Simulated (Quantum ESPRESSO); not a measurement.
# Zone-centre vibrations of MgO

MgO in the hexagonal space group P6₃/mmc, with a = 3.492 Å and c = 4.194 Å. Zone-centre modes computed with PBEsol in Quantum ESPRESSO (a plane-wave cutoff of 1143 eV and 9 × 9 × 6 k-points), at the computed lattice constants. Each line is drawn with a width of 6 cm⁻¹, chosen for the plot; the lines are those of transverse modes, and the longitudinal ones of polar modes lie higher.

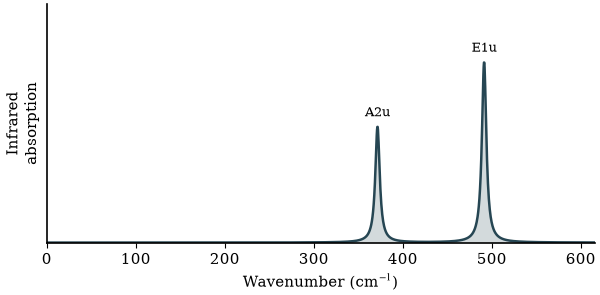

The primitive cell has four atoms, so there are 9 optical modes at the zone centre; they fall on six frequencies. In the infrared spectrum the E1u mode at 491.4 cm⁻¹ is the strongest.

This is not the usual form of MgO, which has the space group Fm3̄m.

Measured cost of this study's runs, whether or not they are used above (PBEsol, MgO, 4 atoms, k-mesh 9×9×6, cutoff 84 Ry), on shared hosts:

| program | run | hardware | wall time |
| --- | --- | --- | --- |
| Quantum ESPRESSO's pw.x | SCF | 4 MPI ranks of Arm Neoverse V1 | 14 s |
| Quantum ESPRESSO's ph.x | phonons by linear response | 4 MPI ranks of Arm Neoverse V1 | 7 min |
| Quantum ESPRESSO's dynmat.x | zone-centre modes, IR and Raman | 1 thread of Arm Neoverse V1 | 0.45 s |

Each time is that of one step. Some steps read the files of earlier runs, which need not all be listed here.

[This study's Quantum ESPRESSO runs used version 7.5.]
